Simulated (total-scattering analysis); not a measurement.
# Ripples in G(r) from a short Q range: liquid NaF

The sample is liquid NaF at 1000 K, 600 atoms in a periodic box. The method: classical molecular dynamics, Lennard-Jones and Coulomb ion parameters for SPC/E (Joung and Cheatham, J. Phys. Chem. B 112, 9020 (2008)), full charges. The density is 1.88 g/cm³. All curves are averages over 8.4 ps. How it was made: 600 atoms placed at random at 1.94 g/cm³, melted at 1800 K for 8 ps, cooled at 100 K/ps. Whether it lies above its melting point isn't tested.

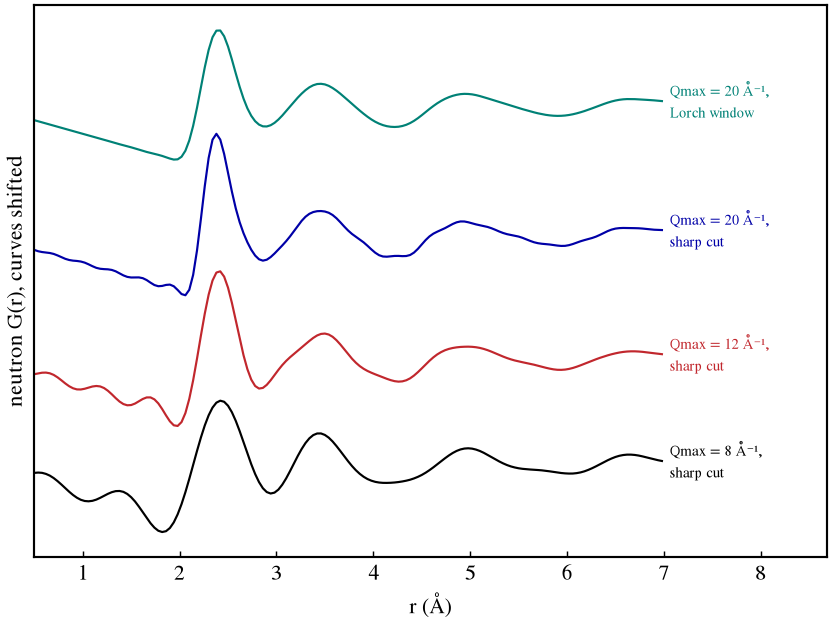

G(r) is the sine transform of Q(S(Q) − 1), and S(Q) is only known up to some Qmax. With a sharp cut and a larger Qmax narrow peaks get sharper: the one at 2.38 Å rises from 1.6 Å⁻² at 8 Å⁻¹ to 2.5 Å⁻² at 20 Å⁻¹. A sharp cut also leaves ripples where there are no pairs, well below the first peak at 2.38 Å. A Lorch window, which fades S(Q) − 1 out towards Qmax, takes most of them away and widens the peaks in return.

Unless a measurement is named, the values are calculated.

Run time: 39 s on 1 thread of AMD EPYC 9R45 (Zen 5), shared host (LAMMPS, dynamics of 29102 steps in all, NaF, 600 atoms).
